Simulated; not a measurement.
# Single-point calculation of La

System: La (Im-3m, 1 atom in the cell).
Method: DFT, LDA, paw_fr, spin-orbit coupling.

The structure derives from a Materials Project entry. Figures and captions count atoms from 1; the log counts them from 0 in places.

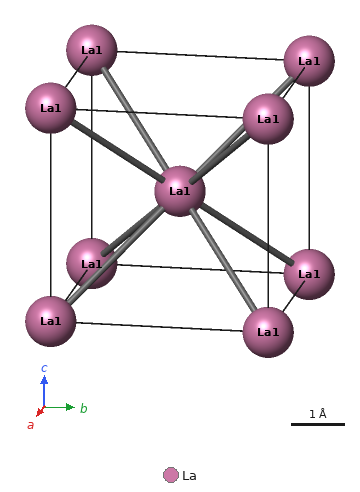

Figure 1. The input geometry (ball-and-stick view of the cell 2 times as large as that of the calculation, set on its symmetry axes, seen slightly off an axis; atoms are numbered from 1 in the order of the input).

### The input
```yaml
crystal:
  lattice:
    - [-2.123831071, 2.123831071, 2.123831071]
    - [2.123831071, -2.123831071, 2.123831071]
    - [2.123831071, 2.123831071, -2.123831071]
  atoms:
    - { symbol: La, position: [0.0, 0.0, 0.0] }
kpoints:
  mp_grid: { grid: [11, 11, 11] }
  band_path:
    path:
      - [0.0, 0.0, 0.0]
      - [0.5, -0.5, 0.5]
      - [0.0, 0.0, 0.5]
      - [0.0, 0.0, 0.0]
      - [0.25, 0.25, 0.25]
      - [0.5, -0.5, 0.5]
      - [0.25, 0.25, 0.25]
      - [0.0, 0.0, 0.5]
    npoints: 5
scf:
  occupations: { method: fermi_dirac, width: 0.03 }
  mixing: { algorithm: msr1, beta: 0.5, ndim: 16 }
hamiltonian:
  xc: lda
  pseudopotentials: { kind: paw_fr }
output:
  forces: true
  stress: true
  eigenvalues: true
  efg: { contact_densities: true }
  write_density: true
  write_potential: true
  elf: true
  volumetric_format: npy
magnetization:
  noncollinear: true
  spin_orbit: true
basis:
  ecutrho_ratio: 12
  ecutwfc: "44.1 Ry"
```

Machine: 1 thread of Intel Xeon (Sapphire Rapids), 128 GiB of memory available, shared host.

Launched with:
```bash
dft run input.yaml --threads 1 --pin off --max-ram 2048MiB --backend cpu --events-out ev --progress --plain --runs-dir out
```

### Output
```
Engine: dft, x86_64-unknown-linux-gnu
Pseudopotentials: kind: paw_fr
Pseudopotential: La, paw_fr, valence charge 11, recommended cutoff 420 eV (normal), La.paw#standard-fr
Functional definition: SPW92
  exchange = slater_x
  correlation = pw_c
non-collinear run that drives no moment, with spin-orbit: no starting moment large enough to seed its density (crystal.atoms[].spin), no starting occupations that ask for one, no magnetisation constraint and no magnetic field, so the semilocal B_xc is pinned to zero
Crystal: 1 atoms, lattice volume = 38.320 Å³
Basis set: ecut = 600.0110667240353 eV, 1253 PW (Γ)
Bands: 20, of which v1, the nominal top of the filled ones, is band 11 counted from 1 (10 counted from 0)
Symmetry: 48 space group operations + 48 with time reversal
Magnetic group: BNS 229.141 (UNI 1643), of the structure as read, at distance tolerance 3.4e-5 Å
k-points: 56 of 1331
Projection manifold: j_resolved (fully-relativistic pseudo-atomic orbitals)
Non-local potential: La, projectors of the file, l = 0: 3, l = 1: 4, l = 2: 4, l = 3: 6
PAW form: soft (Blöchl's): semilocal exchange-correlation on the pseudo side does not see the compensation charge
PAW frozen core: La, regenerated for the run's functional, and the local potential with it (the file was generated under x = pbe(κ = 0.804, μ = 0.2195149727645171), c = pbe(β = 0.06672455060314922))
PAW one-centre angular grid: La, 590 points (default); XC on 64 Gauss nodes
Initial density: superposition of atomic densities (chi_scale 0.1, normalization cell)
Initial wavefunctions: pseudopotential atomic-orbital guess
Functional: x = slater, c = lda
SCF iter   1: F=—  HF=-6081.124118 eV  |F-HF|=—  |Δ(HF+E_count)|=         —  Δρ=1.80e-2  dr2=1.49e-1  dr2_m=0.00e0 (ungated)  ethr=3.10e-3  |M|=0.00e0 ∫|m|=0.00e0 μB  |m|>n=0.0e0 m-floor=0.0e0 τ_xc=0.0e0  β_m=0.50  ⟨swp⟩=5.0  Hψ=3210  notcnv=0
preconditioner: auto → none  [metal: Δε(μ)=0.028 eV  Ē_g=10.791 eV  σ=0.030 eV  W_gap=0.23  n_scr=12 (ndim 16)  ℏωp=15.9 eV  f_vac=0.000  D(μ)=3.91/eV (n_scr^D=54)  sad-step TF]
SCF iter   2: F=—  HF=-6081.077130 eV  |F-HF|=—  |Δ(HF+E_count)|=   4.70e-2  Δρ=9.32e-3  dr2=4.41e-2  dr2_m=0.00e0 (ungated)  ethr=1.36e-3  |M|=0.00e0 ∫|m|=0.00e0 μB  |m|>n=0.0e0 m-floor=0.0e0 τ_xc=0.0e0  β_m=0.74  ⟨swp⟩=3.7  Hψ=1172  notcnv=0  defer=126
SCF iter   3: F=—  HF=-6081.057632 eV  |F-HF|=—  |Δ(HF+E_count)|=   1.95e-2  Δρ=2.02e-3  dr2=1.70e-3  dr2_m=0.00e0 (ungated)  ethr=4.01e-4  |M|=0.00e0 ∫|m|=0.00e0 μB  |m|>n=0.0e0 m-floor=0.0e0 τ_xc=0.0e0  β_m=0.81  ⟨swp⟩=4.4  Hψ=1309  notcnv=0  defer=126
SCF iter   4: F=—  HF=-6081.057098 eV  |F-HF|=—  |Δ(HF+E_count)|=   5.35e-4  Δρ=5.34e-4  dr2=1.34e-4  dr2_m=0.00e0 (ungated)  ethr=1.54e-5  |M|=0.00e0 ∫|m|=0.00e0 μB  |m|>n=0.0e0 m-floor=0.0e0 τ_xc=0.0e0  β_m=0.76  ⟨swp⟩=3.3  Hψ=1174  notcnv=0  defer=126
SCF iter   5: F=—  HF=-6081.057042 eV  |F-HF|=—  |Δ(HF+E_count)|=   5.58e-5  Δρ=1.01e-4  dr2=5.42e-6  dr2_m=0.00e0 (ungated)  ethr=1.21e-6  |M|=0.00e0 ∫|m|=0.00e0 μB  |m|>n=0.0e0 m-floor=0.0e0 τ_xc=0.0e0  β_m=0.82  ⟨swp⟩=2.2  Hψ=960  notcnv=0  defer=126
SCF iter   6: F=—  HF=-6081.057040 eV  |F-HF|=—  |Δ(HF+E_count)|=   1.75e-6  Δρ=3.04e-5  dr2=4.33e-7  dr2_m=0.00e0 (ungated)  ethr=4.92e-8  |M|=0.00e0 ∫|m|=0.00e0 μB  |m|>n=0.0e0 m-floor=0.0e0 τ_xc=0.0e0  β_m=0.79  ⟨swp⟩=2.3  Hψ=859  notcnv=0  defer=126
SCF iter   7: F=-6081.057040 eV  HF=-6081.057040 eV  |F-HF|=5.37e-9  |Δ(HF+E_count)|=   1.99e-7  Δρ=4.46e-6  dr2=7.06e-9  dr2_m=0.00e0 (ungated)  ethr=9.09e-10  |M|=0.00e0 ∫|m|=0.00e0 μB  |m|>n=0.0e0 m-floor=0.0e0 τ_xc=0.0e0  ⟨swp⟩=14.9  Hψ=4646  notcnv=0
SCF 1 converged in 7 iterations: F = -6081.057040 eV  dr2 = 7.06e-9
  greatest PAW one-centre occupation: 0.975 electrons in one spin orbital (limit 2), on the La atom at site 0 (counted from 0), in its partial waves of l = 0
NSCF: frozen V_eff on 36 k-points
SCF converged after 7 iterations
Magnetization: |M| = 0.0000 μB,  M = (+0.0000, +0.0000, +0.0000) μB
Absolute magnetization: 0.0000 μB (∫|m|)
  site 0: m = (+0.0000, +0.0000, +0.0000) μB, |m| = 0.0000 μB  (R = 1.52 Å)
Free energy (F): -6081.057040 eV
Harris-Foulkes:  -6081.057040 eV  (|F-HF|=5.37e-9)
Internal energy: -6081.044257 eV  (E = F + TS)
E sigma→0 (E₀):  -6081.050648 eV
Entropy (-TS):   -0.012783 eV (-12.783 meV/atom)
Fermi energy:    10.371113 eV
--- Per-component energies (eV) ---
  E_band       = -53.180337
  E_kinetic    = 192.359500
  E_local      = -348.705388  (includes V_loc(G=0)·N_el)
  E_nonlocal   = 98.203845
  E_hartree    = 109.088413
  E_xc         = -137.753870
  E_vxc        = -146.615667  (∫ρ·V_xc dr)
  E_paw        = -5248.168522  (= ΣΔE_a)
  E_vpaw       = -66.600896  (= ΣTr[D̂ρ^β])
  E_aug_tail   = 0.000000  (compensation charges beyond the density's cutoff)
  E_ewald      = -746.392255
  E_core_change = 0.324020  (= ΣΔE_core)
  E_smearing   = -0.012783  (= −TS)
  E_closure    = -0.000000  (closes the sum)
  Σ components = -6081.057040   (vs F -6081.057040, Δ=0.00e0)
--- Forces (eV/Å), atoms counted from 1 ---
  atom   1  La     0.00000000    -0.00000000    -0.00000000
  max |Σ_I F_I| component: 1.10e-29 eV/Å
--- Stress (GPa, compression-positive) ---
       -3.610794       0.000000      -0.000000
        0.000000      -3.610794       0.000000
        0.000000      -0.000000      -3.610794
  P = ⅓ Tr σ = -3.6108 GPa (-36.108 kbar)
--- PAW observables at the nuclei: V_zz in 10²¹ V/m², potentials from the cell's mean, atoms counted from 1 ---
  atom   1  La V_zz =    -0.000000   η = 0.0000   by run symmetry: forbidden
            electrostatic potential = -9888.897286 V   contact ρ = 2247255.547563 e/Å³
--- Band table (eV; the first three rows and the last of 56) ---
  k-point 0: bands = ["-22.5527", "-22.5527", "-7.3639", "-7.3639", "-4.7218", "-4.7218", "-4.7218", "-4.7218", "7.1357", "7.1357", "11.6504", "11.6504", "11.6954", "11.6954", "11.6954", "11.6954", "11.7635", "11.7635", "11.7635", "11.7635"]
  k-point 1: bands = ["-22.5384", "-22.5384", "-7.4029", "-7.4029", "-4.8147", "-4.8147", "-4.7396", "-4.7396", "7.3871", "7.3871", "11.3936", "11.3936", "11.4081", "11.4081", "11.6738", "11.6738", "11.8264", "11.8264", "11.9328", "11.9328"]
  k-point 2: bands = ["-22.4997", "-22.4997", "-7.5116", "-7.5116", "-5.0465", "-5.0465", "-4.7851", "-4.7851", "8.0203", "8.0203", "11.0207", "11.0207", "11.0335", "11.0335", "11.6642", "11.6642", "11.8900", "11.8900", "11.9984", "11.9984"]
  k-point 55: bands = ["-22.2429", "-22.2429", "-8.0525", "-8.0525", "-5.6658", "-5.6658", "-5.6499", "-5.6499", "8.6632", "8.6632", "8.7259", "8.7259", "11.7844", "11.7844", "11.8916", "11.8916", "11.8958", "11.8958", "12.0245", "12.0245"]
```

### File v_z.tsv
```
# z_ang	v_es[eV]	v_tot[eV]	b_x[eV]	b_y[eV]	b_z[eV]
# format = dft-planar-average/11
# xc	lda
# density_cutoff_ev	7200.132800688424
# datasets	La=:simpson_from_first_knot:soft:shift=-2456238
# lattice	-2.123831071	2.123831071	2.123831071
# lattice	2.123831071	-2.123831071	2.123831071
# lattice	2.123831071	2.123831071	-2.123831071
# sites	1
# site	57	0.000000000	0.000000000	0.000000000
0.000000	-1.105428e0	-1.259517e1	0.000000e0	0.000000e0	0.000000e0
0.068122	-1.100601e0	-1.258134e1	0.000000e0	0.000000e0	0.000000e0
0.136244	-1.080096e0	-1.253405e1	0.000000e0	0.000000e0	0.000000e0
0.204366	-1.027449e0	-1.243721e1	0.000000e0	0.000000e0	0.000000e0
0.272488	-9.199066e-1	-1.226810e1	0.000000e0	0.000000e0	0.000000e0
0.340610	-7.336134e-1	-1.200201e1	0.000000e0	0.000000e0	0.000000e0
0.408731	-4.480770e-1	-1.161674e1	0.000000e0	0.000000e0	0.000000e0
0.476853	-4.895236e-2	-1.109591e1	0.000000e0	0.000000e0	0.000000e0
0.544975	4.708175e-1	-1.043084e1	0.000000e0	0.000000e0	0.000000e0
0.613097	1.110543e0	-9.621843e0	0.000000e0	0.000000e0	0.000000e0
0.681219	1.861192e0	-8.679390e0	0.000000e0	0.000000e0	0.000000e0
0.749341	2.704626e0	-7.624888e0	0.000000e0	0.000000e0	0.000000e0
0.817463	3.613918e0	-6.489951e0	0.000000e0	0.000000e0	0.000000e0
0.885585	4.555933e0	-5.313117e0	0.000000e0	0.000000e0	0.000000e0
0.953707	5.496082e0	-4.134513e0	0.000000e0	0.000000e0	0.000000e0
1.021829	6.402387e0	-2.991328e0	0.000000e0	0.000000e0	0.000000e0
1.089951	7.246309e0	-1.916426e0	0.000000e0	0.000000e0	0.000000e0
1.158073	8.002390e0	-9.385626e-1	0.000000e0	0.000000e0	0.000000e0
1.226194	8.656687e0	-7.459980e-2	0.000000e0	0.000000e0	0.000000e0
1.294316	9.214685e0	6.779379e-1	0.000000e0	0.000000e0	0.000000e0
1.362438	9.687313e0	1.327135e0	0.000000e0	0.000000e0	0.000000e0
1.430560	1.008286e1	1.878900e0	0.000000e0	0.000000e0	0.000000e0
1.498682	1.040757e1	2.337632e0	0.000000e0	0.000000e0	0.000000e0
1.566804	1.066606e1	2.706725e0	0.000000e0	0.000000e0	0.000000e0
1.634926	1.086245e1	2.989515e0	0.000000e0	0.000000e0	0.000000e0
1.703048	1.100050e1	3.189390e0	0.000000e0	0.000000e0	0.000000e0
1.771170	1.108265e1	3.308652e0	0.000000e0	0.000000e0	0.000000e0
1.839292	1.110989e1	3.348259e0	0.000000e0	0.000000e0	0.000000e0
1.907414	1.108265e1	3.308652e0	0.000000e0	0.000000e0	0.000000e0
1.975535	1.100050e1	3.189390e0	0.000000e0	0.000000e0	0.000000e0
2.043657	1.086245e1	2.989515e0	0.000000e0	0.000000e0	0.000000e0
2.111779	1.066606e1	2.706725e0	0.000000e0	0.000000e0	0.000000e0
2.179901	1.040757e1	2.337632e0	0.000000e0	0.000000e0	0.000000e0
2.248023	1.008286e1	1.878900e0	0.000000e0	0.000000e0	0.000000e0
2.316145	9.687313e0	1.327135e0	0.000000e0	0.000000e0	0.000000e0
2.384267	9.214685e0	6.779379e-1	0.000000e0	0.000000e0	0.000000e0
2.452389	8.656687e0	-7.459980e-2	0.000000e0	0.000000e0	0.000000e0
2.520511	8.002390e0	-9.385626e-1	0.000000e0	0.000000e0	0.000000e0
2.588633	7.246309e0	-1.916426e0	0.000000e0	0.000000e0	0.000000e0
2.656755	6.402387e0	-2.991328e0	0.000000e0	0.000000e0	0.000000e0
2.724877	5.496082e0	-4.134513e0	0.000000e0	0.000000e0	0.000000e0
2.792998	4.555933e0	-5.313117e0	0.000000e0	0.000000e0	0.000000e0
2.861120	3.613918e0	-6.489951e0	0.000000e0	0.000000e0	0.000000e0
2.929242	2.704626e0	-7.624888e0	0.000000e0	0.000000e0	0.000000e0
2.997364	1.861192e0	-8.679390e0	0.000000e0	0.000000e0	0.000000e0
3.065486	1.110543e0	-9.621843e0	0.000000e0	0.000000e0	0.000000e0
3.133608	4.708175e-1	-1.043084e1	0.000000e0	0.000000e0	0.000000e0
3.201730	-4.895236e-2	-1.109591e1	0.000000e0	0.000000e0	0.000000e0
3.269852	-4.480770e-1	-1.161674e1	0.000000e0	0.000000e0	0.000000e0
3.337974	-7.336134e-1	-1.200201e1	0.000000e0	0.000000e0	0.000000e0
3.406096	-9.199066e-1	-1.226810e1	0.000000e0	0.000000e0	0.000000e0
3.474218	-1.027449e0	-1.243721e1	0.000000e0	0.000000e0	0.000000e0
3.542339	-1.080096e0	-1.253405e1	0.000000e0	0.000000e0	0.000000e0
3.610461	-1.100601e0	-1.258134e1	0.000000e0	0.000000e0	0.000000e0
```

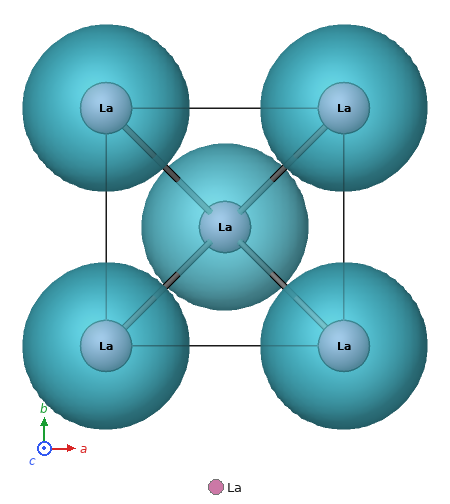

Figure 2. Isosurface of the valence pseudo-density at 0.15 e/Å³ (cyan), seen along the c axis. Sticks mark near contacts. The outline is the cell set on symmetry axes. At this value the density breaks into separate islands; it holds about 80 % of the electrons treated as valence (semicore included). It is pinched off along the La–La (3.68 Å) contacts. On the grid the lowest density along these lines, outside the cores, is 0.09 e/Å³ (La–La, 3.68 Å). The fields are those of the smooth PAW valence density.

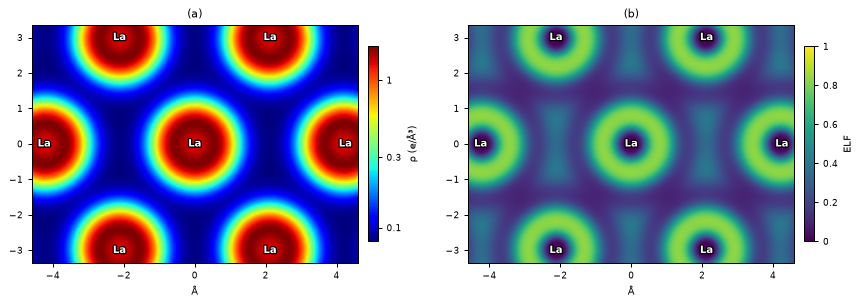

Figure 3. (a) valence electron density; (b) ELF on the (101̄) plane of the conventional cell. The section cuts through La sites. La–La (3.68 Å): ρ is about 0.09 e/Å³ halfway; the ELF is about 0.10 at the midpoint; no shared electron pair. Away from the nuclei the density in this plane falls to 0.08 e/Å³ at its lowest. The strong features right at La lie inside the PAW spheres (semicore, d or f shells) and say nothing about bonding.

### Key numbers

- outcome: converged
- space group (tolerance 0.01 Å): Im-3m (229)
- electrons treated: 11
- free energy: −6081.0570 eV
- Fermi energy: 10.371 eV
- net moment of the cell: 0.00 μB
- integrated absolute moment: 0.00 μB
- pressure: −3.61 GPa
- largest force (length of the vector): under 0.001 eV/Å
- wall time: 22 s
- peak memory: 0.81 GiB

### Remarks

Settings chosen away from the usual ones: scf.mixing.algorithm = "msr1", scf.mixing.beta = 0.5, scf.mixing.ndim = 16, basis.ecutrho_ratio = 12, basis.ecutwfc = "44.1 Ry".
